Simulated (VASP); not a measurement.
# Sr2MgAl3: Ti into a neighbouring Al vacancy

Aim: the barrier for one hop in Sr2MgAl3: Ti into a neighbouring Al vacancy. The start is a cell from a database of measured crystal structures.

Calculated with VASP 6.6.1; PBE; plane waves and PAW (Sr_sv, Al, Mg), in the first sound run; inputs show where later runs differ.

## Step 1: The host crystal

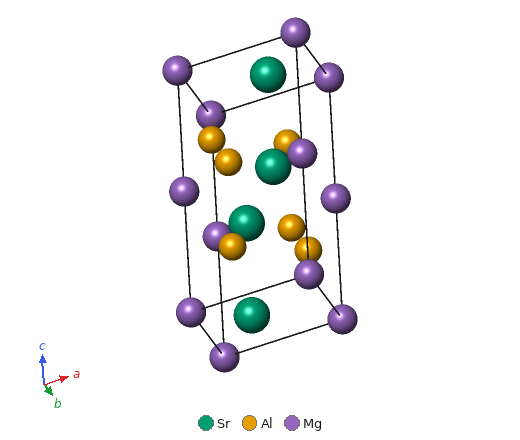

The starting structure, seen from a free direction (strontium teal, aluminium orange, magnesium purple). Some periodic images of atoms are drawn too.

Coordinates:

```xyz
12
Lattice="6.3699 0.0000 0.0000 -3.1850 5.5165 0.0000 0.0000 0.0000 10.1400" Properties=species:S:1:pos:R:3 pbc="T T T"
Sr    3.1850    1.8388    9.5355
Sr    0.0000    3.6777    4.4655
Sr    3.1850    1.8388    5.6745
Sr    0.0000    3.6777    0.6045
Al    1.5950    4.5986    7.6050
Al    4.7800    0.9179    2.5350
Al    0.0000    1.8359    7.6050
Al    1.5899    0.9179    2.5350
Al   -1.5950    4.5986    7.6050
Al    3.1849    3.6806    2.5350
Mg    0.0000    0.0000    5.0700
Mg    0.0000    0.0000    0.0000
```

## Step 2: Relax the host

First cell and atoms are relaxed at a raised cutoff, so that later runs start from this functional's own cell.

The input, INCAR:

```
SYSTEM = Sr2MgAl3
PREC = Normal
ENCUT = 350
EDIFF = 1E-05
NELM = 120
ISMEAR = 1
SIGMA = 0.15
LREAL = Auto
ALGO = Fast
GGA = PE
NBANDS = 43
LORBIT = 11
LWAVE = .FALSE.
LCHARG = .FALSE.
NCORE = 3
LASPH = .TRUE.
IBRION = 2
NSW = 40
ISIF = 3
EDIFFG = -0.03
POTIM = 0.4
```

The input, POSCAR:

```
Sr2MgAl3
1.0
    6.3699000000      0.0000000000      0.0000000000
   -3.1849500000      5.5164952196      0.0000000000
    0.0000000000      0.0000000000     10.1400000000
Sr Al Mg
4 6 2
Direct
    0.6666666667      0.3333333333      0.9403800000
    0.3333333333      0.6666666667      0.4403800000
    0.6666666667      0.3333333333      0.5596200000
    0.3333333333      0.6666666667      0.0596200000
    0.6672000000      0.8336000000      0.7500000000
    0.8336000000      0.1664000000      0.2500000000
    0.1664000000      0.3328000000      0.7500000000
    0.3328000000      0.1664000000      0.2500000000
    0.1664000000      0.8336000000      0.7500000000
    0.8336000000      0.6672000000      0.2500000000
    0.0000000000      0.0000000000      0.5000000000
    0.0000000000      0.0000000000      0.0000000000
```

The input, KPOINTS:

```
Automatic mesh
0
Gamma
3 3 2
0 0 0
```

PAW data sets: Sr_sv, Al and Mg (PBE family, release 64).

Started as:

```bash
mpirun -np 3 vasp_std
```

The log of the run:

```text
[banner, memory and clock lines left out]
running    3 mpi-ranks, on    1 nodes
 distrk:  each k-point on    3 cores,    1 groups
 distr:  one band on    3 cores,    1 groups

 POSCAR found type information on POSCAR SrAlMg
 POSCAR found :  3 types and      12 ions
 LDA part: xc-table for (Slater+PW92), standard interpolation
 POSCAR, INCAR and KPOINTS ok, starting setup
 FFT: planning ... GRIDC
 FFT: planning ... GRID_SOFT
 FFT: planning ... GRID
 WAVECAR not read
 entering main loop
       N       E                     dE             d eps       ncg     rms          rms(c)
DAV:   1     0.252639289279E+03    0.25264E+03   -0.20677E+04   524   0.873E+02
DAV:   2    -0.812975289970E+01   -0.26077E+03   -0.25306E+03   606   0.214E+02
DAV:   3    -0.312455045300E+02   -0.23116E+02   -0.22649E+02   752   0.468E+01
DAV:   4    -0.328097103779E+02   -0.15642E+01   -0.15569E+01   768   0.117E+01
DAV:   5    -0.328617506654E+02   -0.52040E-01   -0.52034E-01   709   0.204E+00    0.276E+01
RMM:   6    -0.327200504758E+02    0.14170E+00   -0.20874E-01   528   0.178E+00    0.161E+01
RMM:   7    -0.326779308435E+02    0.42120E-01   -0.31779E-01   552   0.254E+00    0.753E-01
RMM:   8    -0.326756611602E+02    0.22697E-02   -0.70800E-02   599   0.906E-01    0.318E-01
RMM:   9    -0.326784106366E+02   -0.27495E-02   -0.28081E-02   785   0.396E-01    0.249E-01
RMM:  10    -0.326789343229E+02   -0.52369E-03   -0.55429E-03   798   0.175E-01    0.198E-01
RMM:  11    -0.326790089941E+02   -0.74671E-04   -0.21380E-03   670   0.146E-01    0.779E-02
RMM:  12    -0.326791163709E+02   -0.10738E-03   -0.11698E-03   741   0.784E-02    0.351E-02
RMM:  13    -0.326791589782E+02   -0.42607E-04   -0.48831E-04   632   0.457E-02    0.244E-02
RMM:  14    -0.326791792486E+02   -0.20270E-04   -0.17432E-04   592   0.323E-02    0.270E-02
RMM:  15    -0.326791903438E+02   -0.11095E-04   -0.10368E-04   515   0.239E-02    0.116E-02
RMM:  16    -0.326791939092E+02   -0.35654E-05   -0.51963E-05   426   0.158E-02
   1 F= -.32679194E+02 E0= -.32683996E+02  d E =-.326792E+02
 curvature:   0.00 expect dE= 0.000E+00 dE for cont linesearch  0.000E+00
 trial: gam= 0.00000 g(F)=  0.149E-01 g(S)=  0.115E+01 ort = 0.000E+00 (trialstep = 0.100E+01)
 search vector abs. value=  0.117E+01
 bond charge predicted
       N       E                     dE             d eps       ncg     rms          rms(c)
DAV:   1    -0.361774375245E+02   -0.34982E+01   -0.74711E+01   562   0.371E+01    0.174E+01
RMM:   2    -0.341612988836E+02    0.20161E+01   -0.57399E+00   616   0.103E+01    0.506E+00
RMM:   3    -0.335463895272E+02    0.61491E+00   -0.15516E+00   606   0.528E+00    0.278E+00
RMM:   4    -0.334764859252E+02    0.69904E-01   -0.76531E-01   662   0.272E+00    0.161E+00
RMM:   5    -0.335153470711E+02   -0.38861E-01   -0.32065E-01   654   0.131E+00    0.826E-01
RMM:   6    -0.335268321892E+02   -0.11485E-01   -0.43729E-02   785   0.519E-01    0.598E-01
RMM:   7    -0.335336396341E+02   -0.68074E-02   -0.30623E-02   765   0.457E-01    0.178E-01
RMM:   8    -0.335344421644E+02   -0.80253E-03   -0.65161E-03   776   0.214E-01    0.213E-01
RMM:   9    -0.335348803767E+02   -0.43821E-03   -0.30222E-03   770   0.150E-01    0.324E-01
RMM:  10    -0.335348145607E+02    0.65816E-04   -0.10316E-03   670   0.144E-01    0.474E-02
RMM:  11    -0.335348595269E+02   -0.44966E-04   -0.46371E-04   697   0.726E-02    0.223E-02
RMM:  12    -0.335348850857E+02   -0.25559E-04   -0.20992E-04   577   0.413E-02    0.133E-02
RMM:  13    -0.335348965179E+02   -0.11432E-04   -0.89599E-05   502   0.265E-02    0.644E-03
RMM:  14    -0.335349011194E+02   -0.46015E-05   -0.50520E-05   425   0.189E-02
   2 F= -.33534901E+02 E0= -.33538253E+02  d E =-.855707E+00
[...]
WARNING in EDDRMM: call to ZHEGV failed, returncode =   8  4     23
[... from here on, the cycles between the ionic steps are left out ...]
   3 F= -.33677495E+02 E0= -.33679286E+02  d E =-.998301E+00
   4 F= -.33678904E+02 E0= -.33680564E+02  d E =-.999710E+00
   5 F= -.33706133E+02 E0= -.33706653E+02  d E =-.272290E-01
[...]
WARNING in EDDRMM: call to ZHEGV failed, returncode =   8  4     17
   6 F= -.33758263E+02 E0= -.33755293E+02  d E =-.793584E-01
[...]
WARNING in EDDRMM: call to ZHEGV failed, returncode =   6  3     24
   7 F= -.33697206E+02 E0= -.33691211E+02  d E =-.183017E-01
   8 F= -.33765825E+02 E0= -.33761626E+02  d E =-.869203E-01
   9 F= -.33766007E+02 E0= -.33761673E+02  d E =-.871025E-01
  10 F= -.33770254E+02 E0= -.33767252E+02  d E =-.424716E-02
  11 F= -.33770272E+02 E0= -.33767447E+02  d E =-.426542E-02
 curvature:  -1.27 expect dE=-0.121E-02 dE for cont linesearch -0.234E-07
 trial: gam= 0.27519 g(F)=  0.606E-04 g(S)=  0.895E-03 ort = 0.851E-05 (trialstep = 0.218E+01)
 search vector abs. value=  0.126E-02
 bond charge predicted
       N       E                     dE             d eps       ncg     rms          rms(c)
DAV:   1    -0.337744158610E+02   -0.41462E-02   -0.33062E-01   557   0.240E+00    0.434E-01
RMM:   2    -0.337721278771E+02    0.22880E-02   -0.12360E-02   579   0.491E-01    0.208E-01
RMM:   3    -0.337710342622E+02    0.10936E-02   -0.33324E-03   590   0.253E-01    0.126E-01
RMM:   4    -0.337710271958E+02    0.70664E-05   -0.49818E-04   680   0.864E-02    0.979E-02
RMM:   5    -0.337710276054E+02   -0.40966E-06   -0.14520E-04   621   0.424E-02    0.207E-02
RMM:   6    -0.337710301309E+02   -0.25255E-05   -0.10323E-04   576   0.325E-02    0.782E-03
RMM:   7    -0.337710339002E+02   -0.37693E-05   -0.25277E-05   432   0.171E-02
  12 F= -.33771034E+02 E0= -.33769050E+02  d E =-.761685E-03
 trial-energy change:   -0.000762  1 .order   -0.000790   -0.002085    0.000504
 step:   1.7517(harm=  1.7517)  dis= 0.00289  next Energy=   -33.771111 (dE=-0.839E-03)
 reached required accuracy - stopping structural energy minimisation
```

The job ended after 80 s (3 MPI ranks of AMD EPYC 7R43, shared host; peak memory 0.37 GiB; 3.9 min of CPU time).

Lines that name or quote the potential files are left out of all logs, and their timing lines are given in words.

From OUTCAR (step 2):

```text
ion  position               nearest neighbor table
   1  0.667  0.333  0.940-   6 3.64   8 3.64  10 3.64   7 3.72   5 3.72   9 3.72   9 3.72   7 3.72
                             5 3.72  12 3.73  12 3.73  12 3.73   3 3.86   4 3.87   4 3.87   4 3.87
   2  0.333  0.667  0.440-   9 3.64   5 3.64   7 3.64  10 3.72   8 3.72   6 3.72   6 3.72  10 3.72
                             8 3.72  11 3.73  11 3.73  11 3.73   4 3.86   3 3.87   3 3.87   3 3.87
   3  0.667  0.333  0.560-   6 3.64   8 3.64  10 3.64   7 3.72   5 3.72   9 3.72   9 3.72   7 3.72
                             5 3.72  11 3.73  11 3.73  11 3.73   1 3.86   2 3.87   2 3.87   2 3.87
   4  0.333  0.667  0.060-   9 3.64   5 3.64   7 3.64  10 3.72   8 3.72   6 3.72   6 3.72  10 3.72
                             8 3.72  12 3.73  12 3.73  12 3.73   2 3.86   1 3.87   1 3.87   1 3.87
   5  0.667  0.834  0.750-  11 3.13  12 3.13   9 3.18   7 3.18   9 3.19   7 3.19   2 3.64   4 3.64
                             3 3.72   1 3.72   1 3.72   3 3.72
   6  0.834  0.166  0.250-  11 3.13  12 3.13   8 3.18  10 3.18   8 3.19  10 3.19   3 3.64   1 3.64
                             4 3.72   2 3.72   2 3.72   4 3.72
   7  0.166  0.333  0.750-  11 3.13  12 3.13   5 3.18   9 3.18   5 3.19   9 3.19   2 3.64   4 3.64
                             3 3.72   1 3.72   3 3.72   1 3.72
   8  0.333  0.166  0.250-  11 3.13  12 3.13   6 3.18  10 3.18   6 3.19  10 3.19   1 3.64   3 3.64
                             2 3.72   4 3.72   2 3.72   4 3.72
   9  0.166  0.834  0.750-  11 3.13  12 3.13   5 3.18   7 3.18   5 3.19   7 3.19   4 3.64   2 3.64
                             1 3.72   3 3.72   3 3.72   1 3.72
  10  0.834  0.667  0.250-  11 3.13  12 3.13   6 3.18   8 3.18   6 3.19   8 3.19   1 3.64   3 3.64
                             2 3.72   4 3.72   4 3.72   2 3.72
  11  0.000  0.000  0.500-   5 3.13   8 3.13   6 3.13   9 3.13   7 3.13  10 3.13   2 3.73   3 3.73
                             3 3.73   2 3.73   3 3.73   2 3.73
  12  0.000  0.000  0.000-   5 3.13   8 3.13   6 3.13   9 3.13   7 3.13  10 3.13   1 3.73   4 3.73
                             1 3.73   4 3.73   1 3.73   4 3.73

  LATTYP: Found a hexagonal cell.
 ALAT       =     6.3699000000
 C/A-ratio  =     1.5918617247

 Subroutine GETGRP returns: Found 24 space group operations
 (whereof 12 operations were pure point group operations)

The static configuration has the point symmetry D_3d.
 The point group associated with its full space group is D_6h.

 Found      6 irreducible k-points:

   k-points           NKPTS =      6   k-points in BZ     NKDIM =      6   number of bands    NBANDS=     43

   dimension x,y,z NGX =    30 NGY =   30 NGZ =   48
   dimension x,y,z NGXF=    60 NGYF=   60 NGZF=   96

   ENCUT  =  350.0 eV  25.72 Ry    5.07 a.u.   9.72  9.72 15.47*2*pi/ulx,y,z

   NELECT =      62.0000    total number of electrons

 k-points in reciprocal lattice and weights: Automatic mesh
   0.00000000  0.00000000  0.00000000       0.056
   0.33333333 -0.00000000  0.00000000       0.333
   0.33333333  0.33333333  0.00000000       0.111
   0.00000000  0.00000000  0.50000000       0.056
   0.33333333 -0.00000000  0.50000000       0.333
   0.33333333  0.33333333  0.50000000       0.111

 average (electrostatic) potential at core
       1 -37.1801       2 -37.1801       3 -37.1801       4 -37.1801       5 -76.2165
       6 -76.2165       7 -76.2165       8 -76.2165       9 -76.2165      10 -76.2165
      11 -37.3322      12 -37.3322

 E-fermi :   4.0823

 k-point     1 :       0.0000    0.0000    0.0000
  band No.  band energies     occupation
    ...
     28       2.6411      2.00000
     29       2.9433      2.00000
     30       2.9433      2.00000
     31       3.3202      2.00000
     32       3.3202      2.00000
     33       4.2397     -0.05904
     34       4.8260     -0.00000
     35       4.8260     -0.00000
     36       5.1619     -0.00000
     37       5.7017     -0.00000
    ...

 k-point     2 :       0.3333   -0.0000    0.0000
  band No.  band energies     occupation
    ...
     28       3.6343      2.00020
     29       3.7582      2.00919
     30       3.8492      2.05042
     31       3.9746      1.93197
     32       4.0891      0.92353
     33       4.5291     -0.00021
     34       4.6421     -0.00000
     35       5.0138     -0.00000
     36       5.7143     -0.00000
     37       5.8462     -0.00000
    ...

 k-point     3 :       0.3333    0.3333    0.0000
  band No.  band energies     occupation
    ...
     26       3.3934      2.00000
     27       3.5030      2.00000
     28       3.5398      2.00000
     29       3.5398      2.00000
     30       3.5827      2.00003
     31       4.1446      0.35998
     32       4.1446      0.35998
     33       4.8094     -0.00000
     34       4.8850     -0.00000
     35       4.8850     -0.00000
    ...

  Total       -0.0924633     -0.0924633      0.1340596      0.0000000      0.0000000      0.0000000
  in kB       -0.4928158     -0.4928158      0.7145184      0.0000000      0.0000000      0.0000000
  external PRESSURE =      -0.0903711 kB  Pullay stress =       0.0000000 kB

  energy-cutoff  :      350.00
  volume of cell :      300.60
      direct lattice vectors                 reciprocal lattice vectors
     6.029078678 -0.000000000  0.000000000     0.165862821  0.095760945 -0.000000000
    -3.014539339  5.221335296 -0.000000000     0.000000000  0.191521889 -0.000000000
    -0.000000000  0.000000000  9.549103997    -0.000000000  0.000000000  0.104721867

 POSITION                                       TOTAL-FORCE (eV/Angst)
 -----------------------------------------------------------------------------------
      3.01454      1.74045      8.89863         0.000000      0.000000     -0.004481
     -0.00000      3.48089      4.12408         0.000000      0.000000     -0.004481
      3.01454      1.74045      5.42502         0.000000      0.000000      0.004481
     -0.00000      3.48089      0.65047         0.000000      0.000000      0.004481
      1.44343      4.31425      7.16183         0.002969      0.001714     -0.000000
      4.45797      0.90708      2.38728         0.002969     -0.001714      0.000000
      0.00000      1.81416      7.16183         0.000000     -0.003428      0.000000
      1.57111      0.90708      2.38728        -0.002969     -0.001714      0.000000
     -1.44343      4.31425      7.16183        -0.002969      0.001714     -0.000000
      3.01454      3.40717      2.38728         0.000000      0.003428     -0.000000
     -0.00000      0.00000      4.77455         0.000000      0.000000     -0.000000
     -0.00000      0.00000      0.00000         0.000000      0.000000     -0.000000
 -----------------------------------------------------------------------------------
    total drift:                               -0.000000      0.000000      0.000000

  FREE ENERGIE OF THE ION-ELECTRON SYSTEM (eV)
  ---------------------------------------------------
  free  energy   TOTEN  =       -33.7710339002 eV

  energy  without entropy=      -33.7650814263  energy(sigma->0) =      -33.76904974

 reached required accuracy - stopping structural energy minimisation

 total charge
# of ion       s       p       d       tot
------------------------------------------
    1        2.029   5.752   0.273   8.054
    2        2.029   5.752   0.273   8.054
    3        2.029   5.752   0.273   8.054
    4        2.029   5.752   0.273   8.054
    5        0.433   0.332   0.000   0.765
    6        0.433   0.332   0.000   0.765
    7        0.433   0.332   0.000   0.765
    8        0.433   0.332   0.000   0.765
    9        0.433   0.332   0.000   0.765
   10        0.433   0.332   0.000   0.765
   11        0.193   0.154   0.013   0.360
   12        0.193   0.154   0.013   0.360
--------------------------------------------------
tot         11.101  25.308   1.118  37.527

[... 3 further parts left out ...]
```

The k-mesh is coarse for a metal. After so large a change of volume the plane waves of the start cell no longer fit, so the final stress carries a basis-set error. The run keeps the 24 symmetry operations of its start, so it cannot find a distortion of lower symmetry.

Relaxation path:

```tsv
step	energy less that of the first step (eV)	largest force (eV/Å)	pressure (GPa)	volume (Å³)
1	0.0000	0.2337	-4.90	356.31
2	-0.8557	0.2420	-2.22	320.16
3	-0.9983	0.2516	-0.18	302.91
4	-0.9997	0.2599	0.08	300.89
5	-1.0269	0.2326	0.09	300.58
6	-1.0791	0.1273	0.14	299.64
7	-1.0180	0.3169	0.57	297.73
8	-1.0866	0.0607	0.19	299.21
9	-1.0868	0.0591	0.20	299.15
10	-1.0911	0.0274	-0.11	301.34
11	-1.0911	0.0198	-0.14	301.61
12	-1.0918	0.0045	-0.01	300.60
```

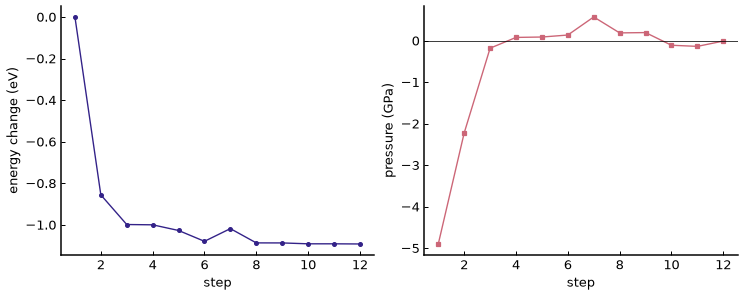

Energy and pressure along the relaxation.

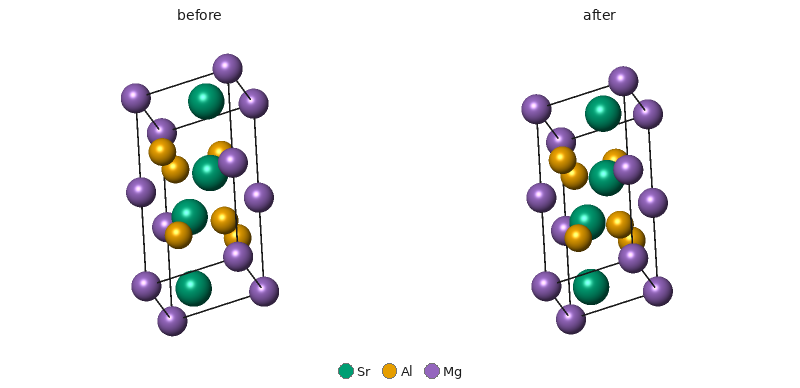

Before and after, at one scale.

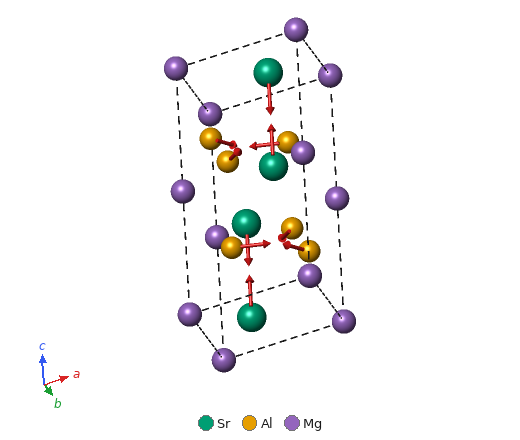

Displacements in the relaxation, exaggerated, measured against the changing cell; the longest in the cell stands for 0.08 Å. Some periodic images of atoms are drawn too.

```tsv
conventional cell, symmetrised	before	after	change
a (Å)	6.370	6.029	-5.4 %
b (Å)	6.370	6.029	-5.4 %
c (Å)	10.140	9.549	-5.8 %
volume (Å³/atom)	29.69	25.05	-15.6 %
```

The atoms that moved most (Å, as changes of fractional coordinates times the final cell):

```tsv
atom	dx	dy	dz	length
Sr1	0.000	0.000	-0.081	0.081
Sr2	0.000	0.000	-0.081	0.081
Sr3	0.000	0.000	0.081	0.081
Sr4	0.000	0.000	0.081	0.081
Al6	-0.066	0.038	0.000	0.077
Al9	0.066	-0.038	0.000	0.077
Al10	0.000	-0.077	0.000	0.077
Al7	0.000	0.077	0.000	0.077
```

The relaxed structure:

```xyz
12
Lattice="6.0291 0.0000 0.0000 -3.0145 5.2213 0.0000 0.0000 0.0000 9.5491" Properties=species:S:1:pos:R:3 pbc="T T T"
Sr    3.0145    1.7404    8.8986
Sr    0.0000    3.4809    4.1241
Sr    3.0145    1.7404    5.4250
Sr    0.0000    3.4809    0.6505
Al    1.4434    4.3143    7.1618
Al    4.4580    0.9071    2.3873
Al    0.0000    1.8142    7.1618
Al    1.5711    0.9071    2.3873
Al   -1.4434    4.3143    7.1618
Al    3.0145    3.4072    2.3873
Mg    0.0000    0.0000    4.7746
Mg    0.0000    0.0000    0.0000
```

Numbers from this step:

| Quantity | Value |
| --- | --- |
| electronic cycles | 116 |
| electrons | 62 |
| free energy (TOTEN) | -33.77 eV |
| energy at zero smearing | -33.77 eV |
| Fermi energy | 4.082 eV |
| metallic | yes |

The run ended after 12 ionic steps, 1.092 eV below its first step, once forces and stress met EDIFFG = -0.03.

An edge changed by 6 % against the database cell. In a metal the coarse mesh may share the blame.

(Part 1 of 6 ends here.)

[Lines on the potential files, build, host, timing and source positions are cut from VASP's logs without a mark.]

[Logs are printed without paths, hosts, clocks, repeated set-up lines and the standing remarks that a program may print on its own settings, such as how far it seeks lower states.]

[Hosts, paths, dates, database ids (printed as entryN), source tags and the programs' standing remarks are cut or masked in the printed files.]

[Runs that stopped without an error message from VASP are left out.]
